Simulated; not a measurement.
# WSe₂: a line through a two-coordinate scan, part 2 of 2

How does the energy of WSe2 (P-3m1, No. 164; 6 atoms in the cell) vary with shift of W1 along [0 0 1], at shift of W1 along [1 0 0] = −0.28 Å?

DFT LDA, scalar-relativistic, plane waves, PAW. Earlier steps stand in the parts before.

## 10. The run at (−0.28 Å, 0.83 Å)

input.yaml

```yaml
crystal:
  lattice:
    - [3.2486079436, 0.0, 0.0]
    - [-1.6243039718, 2.8133770061, 0.0]
    - [0.0, 0.0, 23.6283233151]
  atoms:
    - { symbol: W, position: [0.5814917226, 0.3333333333, 0.1705940046] }
    - { symbol: W, position: [0.3333333333, 0.6666666667, 0.8645333292] }
    - { symbol: Se, position: [0.3333333333, 0.6666666667, 0.2058884835] }
    - { symbol: Se, position: [0.6666666667, 0.3333333333, 0.935110139] }
    - { symbol: Se, position: [0.3333333333, 0.6666666667, 0.064889861] }
    - { symbol: Se, position: [0.6666666667, 0.3333333333, 0.7941115165] }
basis:
  ecutwfc: 420
kpoints:
  mp_grid: { grid: [9, 9, 2] }
hamiltonian:
  xc: lda
  pseudopotentials: { kind: paw, paw: { folder: soft_1 } }
scf:
  occupations: { method: gaussian, width: 0.05 }
output:
  forces: true
  stress: true
  eigenvalues: true
```

The run is started by

```
$ dft run input.yaml --threads 2 --pin off --max-ram 4096MiB --backend cpu --events-out ev --progress --plain --runs-dir out
```

The log of the run:

```text
Warning: <dir> the record states the generating functional pbe (its physics header spells it `PBE`), which answers neither for hamiltonian.xc's functional nor for the lda family's — results may be inconsistent (PPs are generated against a specific XC)
Warning: <dir> the record states the generating functional pbe (its physics header spells it `PBE`), which answers neither for hamiltonian.xc's functional nor for the lda family's — results may be inconsistent (PPs are generated against a specific XC)
Warning: RAYON_NUM_THREADS=2 ignored (pool sized by the plan → 2); use --threads N
Engine: dft, aarch64-unknown-linux-gnu
Pseudopotentials: kind: paw
Pseudopotential: W, paw, valence charge 14, recommended cutoff 420 eV (normal), <dir>
Pseudopotential: Se, paw, valence charge 16, recommended cutoff 420 eV (normal), <dir>
Functional definition: SPW92
  exchange = slater_x
  correlation = pw_c
Crystal: 6 atoms, lattice volume = 215.952 Å³
Basis set: ecut = 420 eV, 4279 PW (Γ)
Bands: 56, of which v1, the nominal top of the filled ones, is band 46 counted from 1 (45 counted from 0)
Symmetry: 1 space group operations
Space group: P1 (ITA 1), of the structure as read, at distance tolerance 6.0e-5 Å
k-points: 82 of 162 (time reversal used)
Non-local potential: W, projectors of the file, l = 0: 3, l = 1: 2, l = 2: 2, l = 3: 1
Non-local potential: Se, projectors of the file, l = 0: 2, l = 1: 2, l = 2: 3, l = 3: 1
PAW form: soft (Blöchl's): semilocal exchange-correlation on the pseudo side does not see the compensation charge
PAW frozen core: W, regenerated for the run's functional, and the local potential with it (the file was generated under x = pbe(κ = 0.804, μ = 0.2195149727645171), c = pbe(β = 0.06672455060314922))
PAW frozen core: Se, regenerated for the run's functional, and the local potential with it (the file was generated under x = pbe(κ = 0.804, μ = 0.2195149727645171), c = pbe(β = 0.06672455060314922))
PAW one-centre angular grid: W, 590 points (default); XC on 64 Gauss nodes
PAW one-centre angular grid: Se, 590 points (default); XC on 64 Gauss nodes
Initial density: superposition of atomic densities (neutral atoms: chi_scale 0, normalization atom)
Initial wavefunctions: pseudopotential atomic-orbital guess
Functional: x = slater, c = lda
SCF iter   1: F=—  HF=-41789.961204 eV  |F-HF|=—  |Δ(HF+E_count)|=         —  Δρ=4.18e-2  dr2=1.43e1  ethr=3.10e-3  ⟨swp⟩=8.4  Hψ=19674  notcnv=0  defer=42
preconditioner: auto → LDOS  [metal: Δε(μ)=0.032 eV  Ē_g=9.330 eV  σ=0.050 eV  W_gap=0.33  n_scr=46 (ndim 8)  ℏωp=15.2 eV  f_vac=0.449  D(μ)=1.46/eV (n_scr^D=8)  β→1.0]
SCF iter   2: F=—  HF=-41791.277507 eV  |F-HF|=—  |Δ(HF+E_count)|=    1.32e0  Δρ=4.65e-2  dr2=2.14e1  ethr=3.10e-3  ⟨swp⟩=4.1  Hψ=11678  notcnv=0  defer=260
SCF iter   3: F=—  HF=-41788.143225 eV  |F-HF|=—  |Δ(HF+E_count)|=    3.13e0  Δρ=1.38e-2  dr2=1.55e0  ethr=3.10e-3  ⟨swp⟩=3.8  Hψ=8263  notcnv=0  defer=282
SCF iter   4: F=—  HF=-41787.951335 eV  |F-HF|=—  |Δ(HF+E_count)|=   1.92e-1  Δρ=4.34e-3  dr2=1.17e-1  ethr=1.69e-3  ⟨swp⟩=3.1  Hψ=6512  notcnv=0  defer=287
SCF iter   5: F=—  HF=-41787.933059 eV  |F-HF|=—  |Δ(HF+E_count)|=   1.83e-2  Δρ=1.45e-3  dr2=6.17e-3  ethr=1.28e-4  ⟨swp⟩=2.0  Hψ=7168  notcnv=0  defer=302
SCF iter   6: F=—  HF=-41787.932738 eV  |F-HF|=—  |Δ(HF+E_count)|=   3.21e-4  Δρ=4.49e-4  dr2=1.08e-3  ethr=6.70e-6  ⟨swp⟩=2.0  Hψ=5796  notcnv=0  defer=302
SCF iter   7: F=—  HF=-41787.932701 eV  |F-HF|=—  |Δ(HF+E_count)|=   3.69e-5  Δρ=1.44e-4  dr2=2.34e-4  ethr=1.17e-6  ⟨swp⟩=2.0  Hψ=5686  notcnv=0  defer=302
SCF iter   8: F=—  HF=-41787.932693 eV  |F-HF|=—  |Δ(HF+E_count)|=   7.93e-6  Δρ=4.49e-5  dr2=1.78e-5  ethr=2.54e-7  ⟨swp⟩=2.0  Hψ=5221  notcnv=0  defer=302
SCF iter   9: F=—  HF=-41787.932615 eV  |F-HF|=—  |Δ(HF+E_count)|=   7.85e-5  Δρ=2.32e-5  dr2=7.02e-6  ethr=1.93e-8  ⟨swp⟩=2.4  Hψ=5973  notcnv=0  defer=302
SCF iter  10: F=—  HF=-41787.932615 eV  |F-HF|=—  |Δ(HF+E_count)|=   4.13e-7  Δρ=6.97e-6  dr2=3.78e-7  ethr=7.63e-9  ⟨swp⟩=1.9  Hψ=4758  notcnv=0  defer=302
SCF iter  11: F=-41787.932615 eV  HF=-41787.932615 eV  |F-HF|=1.10e-8  |Δ(HF+E_count)|=   7.95e-8  Δρ=1.83e-6  dr2=2.60e-8  ethr=1.09e-10  ⟨swp⟩=14.2  Hψ=23174  notcnv=0
SCF 1 converged in 11 iterations: F = -41787.932615 eV  dr2 = 2.60e-8
SCF converged after 11 iterations
Free energy (F): -41787.932615 eV
Harris-Foulkes:  -41787.932615 eV  (|F-HF|=1.10e-8)
Internal energy: -41787.928958 eV  (E = F + TS)
E sigma→0 (E₀):  -41787.930786 eV
Entropy (-TS):   -0.003658 eV (-0.610 meV/atom)
Fermi energy:    4.858461 eV
--- Per-component energies (eV) ---
  E_band       = -2444.441720
  E_kinetic    = 1322.305413
  E_local      = -84764.234247  (includes V_loc(G=0)·N_el)
  E_nonlocal   = -1437.793996
  E_hartree    = 42192.087620
  E_xc         = -880.006062
  E_vxc        = -836.871118  (∫ρ·V_xc dr)
  E_paw        = -24833.943063  (= ΣΔE_a)
  E_vpaw       = -1112.019357  (= ΣTr[D̂ρ^β])
  E_aug_tail   = -0.001218  (compensation charges beyond the density's cutoff)
  E_ewald      = 26604.220658
  E_core_change = 9.435938  (= ΣΔE_core)
  E_smearing   = -0.003658  (= −TS)
  E_closure    = -0.000000  (closes the sum)
  Σ components = -41787.932615   (vs F -41787.932615, Δ=0.00e0)
--- Forces (eV/Å), atoms counted from 1 ---
  atom   1  W     15.58614012    -6.04101397   -19.32480718
  atom   2  W      0.00455018    -0.00191428    -0.00734387
  atom   3  Se   -15.57077163     6.06031829    17.41856580
  atom   4  Se     0.00311419     0.00072366    -0.00007595
  atom   5  Se    -0.02476506    -0.01844243     1.92940432
  atom   6  Se     0.00175410     0.00032436    -0.01581594
  max |Σ_I F_I| component: 7.28e-5 eV/Å
--- Stress (GPa, compression-positive) ---
       21.337834     -13.331486      -9.636873
      -13.331486      20.802593       3.788936
       -9.636873       3.788936       7.339756
  P = ⅓ Tr σ = 16.4934 GPa (164.934 kbar)
--- Band table (eV; the first three rows and the last of 82) ---
  k-point 0: bands = ["-69.0477", "-68.9018", "-44.9577", "-44.7661", "-44.7249", "-44.6745", "-44.6384", "-43.1751", "-43.1747", "-43.1284", "-43.1195", "-43.1103", "-42.8423", "-42.8423", "-42.8412", "-42.8412", "-42.8176", "-42.8174", "-42.8091", "-42.8090", "-42.8071", "-42.7957", "-33.9372", "-33.3315", "-33.2712", "-33.1528", "-33.1525", "-33.0704", "-11.8172", "-10.2208", "-9.0276", "-8.6747", "-2.6552", "-1.6587", "-1.5984", "-1.1700", "0.8801", "2.4577", "2.4577", "2.8759", "3.4539", "3.6443", "3.6444", "4.4749", "4.8121", "6.6017", "6.6489", "7.3653", "7.8550", "7.9335", "7.9341", "8.1294", "8.1300", "8.9275", "9.3036", "9.8193"]
  k-point 1: bands = ["-69.0477", "-68.9018", "-44.9577", "-44.7661", "-44.7249", "-44.6745", "-44.6384", "-43.1751", "-43.1747", "-43.1284", "-43.1195", "-43.1103", "-42.8423", "-42.8423", "-42.8412", "-42.8412", "-42.8176", "-42.8174", "-42.8091", "-42.8090", "-42.8071", "-42.7957", "-33.9372", "-33.3315", "-33.2712", "-33.1528", "-33.1525", "-33.0704", "-11.8173", "-10.2208", "-9.0276", "-8.6747", "-2.6552", "-1.6587", "-1.5984", "-1.1700", "0.8801", "2.4577", "2.4577", "2.8759", "3.4539", "3.6443", "3.6444", "4.4749", "4.8120", "6.6017", "6.6488", "7.3651", "7.8557", "7.9335", "7.9341", "8.1294", "8.1300", "8.9545", "9.2150", "10.0326"]
  k-point 2: bands = ["-69.0462", "-68.8999", "-44.9521", "-44.7634", "-44.7249", "-44.6746", "-44.6379", "-43.1749", "-43.1744", "-43.1285", "-43.1197", "-43.1100", "-42.8422", "-42.8417", "-42.8413", "-42.8406", "-42.8178", "-42.8175", "-42.8093", "-42.8091", "-42.8068", "-42.7954", "-33.9760", "-33.3248", "-33.2883", "-33.1851", "-33.1602", "-33.0848", "-11.5984", "-10.0256", "-8.9085", "-8.5533", "-2.4605", "-1.9086", "-1.3924", "-1.0514", "0.9858", "1.9093", "2.4320", "2.6495", "3.3284", "3.3532", "3.7133", "4.3573", "4.6436", "5.6526", "6.3863", "7.2418", "7.4889", "7.6139", "7.8859", "8.2532", "8.3149", "9.3262", "9.6239", "10.2243"]
  k-point 81: bands = ["-69.0363", "-68.8884", "-44.9373", "-44.7633", "-44.7111", "-44.6707", "-44.6350", "-43.1745", "-43.1709", "-43.1296", "-43.1200", "-43.1084", "-42.8422", "-42.8407", "-42.8379", "-42.8369", "-42.8192", "-42.8182", "-42.8109", "-42.8098", "-42.8048", "-42.7933", "-34.1329", "-33.4137", "-33.3877", "-33.2785", "-33.2267", "-33.1785", "-10.4011", "-8.3273", "-7.9878", "-7.3543", "-3.1551", "-1.3146", "-1.1255", "-0.2407", "-0.1410", "0.4274", "0.9337", "1.5233", "2.1961", "2.7415", "2.8942", "4.0040", "4.1241", "4.4606", "5.2206", "6.2719", "6.9926", "7.3722", "7.6487", "8.2810", "9.2844", "9.5001", "10.3549", "10.9533"]
```

Wall time 88 s (2 threads of Arm Neoverse N1, shared host); peak memory 0.88 GiB.

On the map this point reads 10.0 eV.

## 11. Results

The summary covers parts 1 to 2.

| shift of W1 along [0 0 1] (Å) | step | energy (eV) | slope (eV per Å) | pressure (GPa) | band gap on the k-mesh (eV) | largest force on an atom (eV/Å) |
| --- | --- | --- | --- | --- | --- | --- |
| −0.83 | 3 | 10.0 | −19.5 | 16.6 | 0.00 | 25.6 |
| −0.55 | 4 | 5.3 | −14.7 | 8.6 | 0.00 | 17.7 |
| −0.28 | 6 | 2.0 | −8.9 | 3.2 | 0.00 | 10.8 |
| 0.00 | 7 | 0.7 | 0.0 | 1.2 | 1.24 | 5.1 |
| 0.28 | 8 | 2.0 | 9.1 | 3.3 | 0.55 | 10.9 |
| 0.55 | 9 | 5.4 | 14.5 | 8.8 | 0.00 | 17.5 |
| 0.83 | 10 | 10.0 | 19.3 | 16.5 | 0.00 | 25.6 |

Energies count from the relaxed crystal. Slopes come from the forces (and the stress, where the cell changes), not from differences of energies.

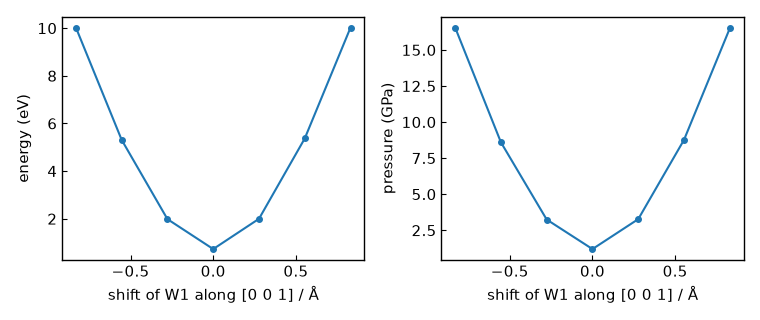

Energy and pressure along the line.

```
                                                               run                                                                                                  outcome
step 5, run with dispersion d3bj, n_extra_bands 1 (against step 4)  -421.2 meV/atom; the pressure goes from 8.6 to 6.8 GPa; the largest force goes from 17.65 to 17.58 eV/Å
```

In words: Along the line the energy is lowest at 0.00 Å, 0.7 eV from the zero. A fit to energies and slopes at the lowest point and its two neighbours puts the minimum at 0.000 Å, with a curvature of about 34 eV per Å². The highest point computed, at −0.83 Å, lies 9.3 eV above the lowest. The gap on the mesh reads zero on part of the line; semilocal functionals close small gaps early. This is one cut through a surface in two coordinates; the map's lowest point lies off it. With the other coordinates free, the energies away from the reference would be the same or lower. The host is rigid and the atom is kept to this plane, so wells and barriers of the map are not those of diffusion. The gap on the mesh closes on part of the grid. Spin-orbit coupling is left out, which matters for the bands of W. Where forces pass 15 eV/Å atoms stand far too close, the PAW spheres overlap strongly and those numbers are rough.

Counted by bands, a gap of 0.02 eV stays open on the mesh in one run that reads as metallic: the smearing reaches across it.
